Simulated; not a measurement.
# quartet CH at 4 levels

Wanted: a comparison of 4 runs (UHSE06/3-21G, UPBE0/3-21G, U-wB97M-V/6-311G**, UCCSDT(Q)/6-311G**) of quartet CH. 

Program for the calculation: unnamed code.

55 further runs of the same task are left out: 2 that didn't finish, 53 set aside as unsound or not needed.

**What is known from experiment.**

**Q: What was measured, and how?**

A: Both sources treat gas-phase CH. One fits rovibronic lines from laboratory and stellar spectra together [1]. The other records the C²Σ⁺–X²Π bands by pulsed cavity ring-down spectroscopy in a supersonic acetylene/argon slit-jet plasma, and fits them jointly with earlier lines [2]. Uncertainties on the fitted constants are one standard deviation. Values are for ¹²CH unless ¹³CH is named.

**Q: How long is the bond?**

A: In the X²Π ground state the equilibrium length is 1.1198 Å [1]. It is 1.1037 Å in A²Δ and 1.1637 Å in B²Σ⁻ [1]; the last appears to rest on two fitted levels, v = 0 and 1.

For C²Σ⁺ the sources disagree: 1.12777 Å [1] against 1.115798 ± 0.000017 Å [2]. The second is consistent with the equilibrium rotational constant of 14.5634 ± 0.0004 cm⁻¹ [2]. The first is the length that follows from the v = 0 constant, so it appears to be an r₀ value listed as r_e, and the shorter length is the one to compare with a computed minimum.

**Q: What are the rotational constants of the individual levels?**

A: For v = 0 they are 14.19225 ± 0.00006 cm⁻¹ in X²Π, 14.57906 ± 0.00006 cm⁻¹ in A²Δ and 12.6403 ± 0.0002 cm⁻¹ in B²Σ⁻ [1]. Ground-state ¹³CH has 14.1084 ± 0.0001 cm⁻¹ [1].

For C²Σ⁺, v = 0, the two fits give 14.25572 ± 0.00009 cm⁻¹ [1] and 14.25556 ± 0.00004 cm⁻¹ [2], the latter from a larger set of lines. The constant falls to 13.5144 ± 0.0003 cm⁻¹ in v = 1 and 12.6058 ± 0.0004 cm⁻¹ in v = 2 [2].

**Q: What are the vibrational frequencies?**

A: The ground-state fundamental lies at 2732.979 ± 0.001 cm⁻¹, and at 2725.167 ± 0.002 cm⁻¹ in ¹³CH [1]. The harmonic frequency of the ground state is 2860.92 cm⁻¹ [1]. Anharmonicity thus lowers the fundamental by 128 cm⁻¹, and a harmonic calculation is to be set against the higher figure.

The harmonic frequency is 2923.38 cm⁻¹ in A²Δ [1]. In C²Σ⁺ it is 2853.17 cm⁻¹ [1] or 2853.42 ± 0.03 cm⁻¹ [2].

**Q: What are the electronic and dissociation energies?**

A: Measured between potential minima, A²Δ lies 23148.74 cm⁻¹ above the ground state [1]. C²Σ⁺ lies 31809.64 cm⁻¹ [1] or 31809.54 ± 0.01 cm⁻¹ [2] above it. The C–X origin between the v = 0 levels is at 31791.6484 ± 0.0006 cm⁻¹ [2].

The spin-orbit constant for v = 0 is 28.143 ± 0.008 cm⁻¹ in ground-state ¹³CH and −1.102 ± 0.001 cm⁻¹ in A²Δ of ¹²CH [1].

The ground-state well depth D_e is 29374 ± 10 cm⁻¹, quoted from earlier work [1]. The dissociation energy from the lowest level, D₀, is given as 27960 ± 10 cm⁻¹ [1]. The two differ by the zero-point energy and do not appear to be independent determinations.

Sources

[1] "CH in stellar atmospheres: an extensive linelist" (2014, arXiv:1410.4005)
[2] "Cavity Ring-down UV spectroscopy of the C$^2\Sigma^+$-X$^2\Pi$ electronic transition of CH" (2019, arXiv:1905.00251)

This is context; the session makes no direct comparison.

## (1) The molecule

CH: 2 atoms, total charge 0, spin state quartet. SMILES of the parent species: `[CH]`. Geometry: relaxed at PBE0-D4/def2-TZVP. That shape belongs to the parent species and isn't relaxed for this state.

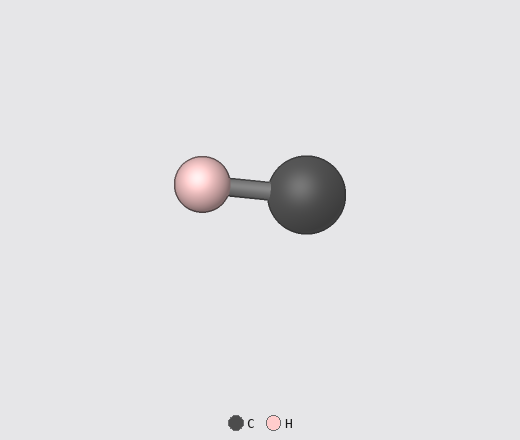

The structure, seen from a chosen angle (carbon dark grey, hydrogen pink).

## (2) The energy at UHSE06/3-21G (run 1)

in.yaml

```yaml
basis:
  gaussian: {orbitals: 3-21G.json}
crystal:
  periodic: [false, false, false]
  atoms:
    - {symbol: C, position_ang: [0.000000, 0.000000, -0.004060]}
    - {symbol: H, position_ang: [-0.000000, -0.000000, 1.118400]}
magnetization: {spin_polarized: true, initial_magnetization: 3}
hamiltonian: {xc: hse06}
accuracy: high
```

The basis set 3-21G is read from a file made from the Basis Set Exchange's data (not shown).

On the command line:

```sh
dft run in.yaml --threads 1 --pin off --max-ram 3480MiB --events-out events.jsonl --progress --plain --runs-dir runs
```

The program printed:

```text
Warning: RAYON_NUM_THREADS=1 ignored (pool sized by the plan → 1); use --threads N
Functional definition: HSE06
  name "HSE06"
  parameter a = 0.25
  parameter omega = 0.11/bohr
  exchange = pbe_x - a*pbe_x_sr(omega) + a*exact_x_sr(omega)
  correlation = pbe_c
210 factors; integrals over basis functions are off by at most 3.2e-9 eV
43 factors; integrals over basis functions are off by at most 1.1e-9 eV
mean field evaluation 1: about -1038.7930 eV, gradient 7.3e0 eV
mean field evaluation 2: about -1039.0851 eV, gradient 4.8e0 eV
mean field evaluation 4: about -1039.2191 eV, gradient 4.6e-1 eV
mean field evaluation 8: about -1039.2168 eV, gradient 2.6e-2 eV
mean field evaluation 16: about -1039.2168 eV, gradient 9.0e-8 eV
mean field -1039.21677649 eV, -38.1905121297 hartree, gradient 9.0e-8 eV, S^2 3.750981; 0 other end points of the search recorded, 0 dependent functions left out
reference -1039.21677787 eV, -38.1905121802 hartree; 5, 2 occupied and 6, 9 virtual orbitals, 210 factors
Total energy: -1039.21677787 eV, -38.1905121802 hartree
```

Wall time 0.6 s (1 thread of Arm Neoverse V1, shared host).

## (3) A single-point energy at UPBE0/3-21G (run 2)

run.yaml

```yaml
crystal:
  periodic: [false, false, false]
  atoms:
    - {symbol: C, position_ang: [0.000000, 0.000000, -0.004060]}
    - {symbol: H, position_ang: [-0.000000, -0.000000, 1.118400]}
basis:
  gaussian:
    orbitals: 3-21G.json
accuracy: high
hamiltonian:
  xc: {name: PBE0}
magnetization:
  spin_polarized: true
  initial_magnetization: 3
```

The basis set 3-21G is read from a file made from the Basis Set Exchange's data (not shown).

On the command line:

```sh
dft run run.yaml --threads 1 --pin off --max-ram 3480MiB --events-out events.jsonl --progress --plain --runs-dir runs
```

The program printed:

```text
Warning: RAYON_NUM_THREADS=1 ignored (pool sized by the plan → 1); use --threads N
Functional definition: PBE0
  name "PBE0"
  parameter a = 0.25
  parameter kappa = 0.804
  parameter beta = 0.06672455060314922
  exchange = (1 - a)*pbe_x(kappa = kappa, mu = beta*pi^2/3) + a*exact_x
  correlation = pbe_c(beta = beta)
210 factors; integrals over basis functions are off by at most 3.2e-9 eV
mean field evaluation 1: about -1038.8764 eV, gradient 7.0e0 eV
mean field evaluation 2: about -1039.1805 eV, gradient 4.2e0 eV
mean field evaluation 4: about -1039.2902 eV, gradient 1.1e-1 eV
mean field evaluation 8: about -1039.2840 eV, gradient 3.1e-3 eV
mean field -1039.28395956 eV, -38.1929810620 hartree, gradient 6.3e-8 eV, S^2 3.750979; 0 other end points of the search recorded, 0 dependent functions left out
reference -1039.28396059 eV, -38.1929810999 hartree; 5, 2 occupied and 6, 9 virtual orbitals, 210 factors
Total energy: -1039.28396059 eV, -38.1929810999 hartree
```

Run time: 0.36 s. Hardware: 1 thread of Arm Neoverse V1, shared host.

Run 3 isn't shown in full; the table further down has it.

## (4) A single-point energy at UCCSDT(Q)/6-311G(d,p) (run 4)

input.yaml

```yaml
crystal:
  periodic: [false, false, false]
  atoms:
    - {symbol: C, position_ang: [0.000000, 0.000000, -0.004060]}
    - {symbol: H, position_ang: [-0.000000, -0.000000, 1.118400]}
basis:
  gaussian: {orbitals: 6-311G_st__st_.json}
magnetization: {spin_polarized: true, initial_magnetization: 3}
correlation: {method: ccsdt_q, frozen_orbitals: {C: 1, H: 0}}
accuracy: high
scf: {omitted_lower_state_checks: [cluster_reference, increment]}
```

The basis set 6-311G** is read from a file made from the Basis Set Exchange's data (not shown).

On the command line:

```sh
dft run input.yaml --threads 1 --pin off --max-ram 3480MiB --events-out events.jsonl --progress --plain --runs-dir runs
```

The program printed:

```text
Warning: RAYON_NUM_THREADS=1 ignored (pool sized by the plan → 1); use --threads N
[... 12 lines left out ...]
1 core orbitals not correlated: weight in the atoms' cores, before any rotation towards them, 1.000 or more for the frozen orbitals, at most 0.000 for the correlated occupied ones
[... 22 lines left out ...]
Total energy: -1044.05975307 eV, -38.3684882362 hartree
Checks for a lower state left out: cluster_reference, increment
```

Wall time 1.8 s (1 thread of Arm Neoverse V1, shared host).

## (5) The series

```
run               level  frozen core orbitals  energy (Eh)   ⟨S²⟩  wall time
  1        UHSE06/3-21G                     –   -38.190512  3.751      0.6 s
  2         UPBE0/3-21G                     –   -38.192981  3.751     0.36 s
  3  U-wB97M-V/6-311G**                     –   -38.437682  3.751      4.5 s
  4  UCCSDT(Q)/6-311G**                     1   -38.368488  3.754      1.8 s
```

## (6) Outcome

```
                                         quantity         value
                              run 4: total energy  -38.36849 Eh
run 4: correlation energy (1 core orbital frozen)     -83.5 mEh
         run 4: ⟨S²⟩ of the reference determinant         3.754
                             run 4: T1 diagnostic         0.019
```

Totals of different functionals can't be ranked against each other. All runs together took 7.2 s, the longest 4.5 s.
